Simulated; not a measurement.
The system is EuAl2Ga2, space group I4/mmm.

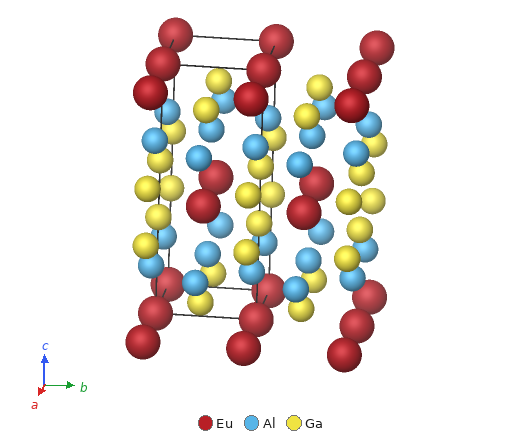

The structure (europium red, aluminium blue, gallium yellow). 2×2×1 conventional cells are drawn. Some periodic images of atoms are drawn too.

```
Eu Al Ga
1.0
    -2.13615    2.13615    5.48061
     2.13615   -2.13615    5.48061
     2.13615    2.13615   -5.48061
Eu Al Ga
1 2 2
Direct
  0.00000 0.00000 0.00000
  0.75000 0.25000 0.50000
  0.25000 0.75000 0.50000
  0.61412 0.61412 0.00000
  0.38588 0.38588 0.00000
```

Computed with an electronic-structure code: PBE with U = 6 eV on Eu f; plane-wave spin-polarised DFT, collinear, PAW, self-consistent single point; PAW set soft_1. Run with cutoff 420 eV, 10×10×10 k-mesh, Fermi-Dirac occupations, smearing width 0.05 eV, search for lower states off, initial order ferro +, supercell matrix ([1, 0, 0], [0, 1, 0], [0, 0, 1]), start orbitals atoms, PAW set soft 1, starting moments 7 0 0 0 0 μB. The run is spin-polarised. Functional: PBE with U = 6 eV on Eu f. The cell is a computed entry of a database, at its computed volume; whether it is the phase that this substance takes at low temperature was not checked, so the results belong to this structure alone. The program's own search for lower states was off in the run that this rests on. The 4f shell is half filled, so it carries no orbital moment to first order.

Question: What does the calculation give for the site moment?

By Hund's rule a half-filled 4f shell holds seven parallel spins, so Eu carries about 7 μB. The site moments add up to 6.88 μB, near the cell's 7.08 μB; the rest lies between the atoms. Symmetry leaves 3 kinds of site among the 5 atoms, and equivalent atoms carry values of equal size. Of the site moment by atom, the largest in size is 6.93 μB, on Eu1.

Site moment by atom:

```csv
atom,site moment (μB)
Eu1,6.93
Al2,-0.01
Al3,-0.01
Ga4,-0.01
Ga5,-0.01
```

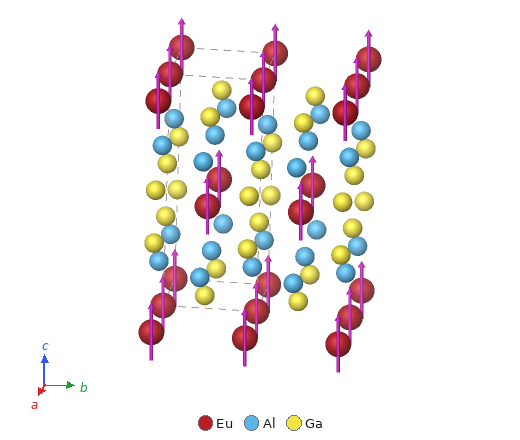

Site moment as arrows, the longest 6.93 μB. Up and down stand for the sign. Arrows give size and sign along the axis of quantisation, drawn up and down the page. 2×2×1 conventional cells are drawn.

The run (SCF, PBE+U, spin-polarised, EuAl2Ga2, 5 atoms, k-mesh 10×10×10, cutoff 420 eV) took 22 s on 4 threads of Intel Xeon Platinum 8259CL at 2.50GHz (Skylake/Cascade Lake), shared host.

[Logs and program files are shortened in this print: banners, set-up blocks, solver, clock and traceback lines can be left out without a mark of their own.]

[Logs are printed without paths, hosts, clocks, repeated set-up lines and the standing remarks that a program may print on its own settings, such as how far it seeks lower states.]

[Hosts, paths, dates, database ids (printed as entryN), source tags and the programs' standing remarks are cut or masked in the printed files.]

[Where a cell is said to come from a database of computed structures, the database is the Materials Project.]
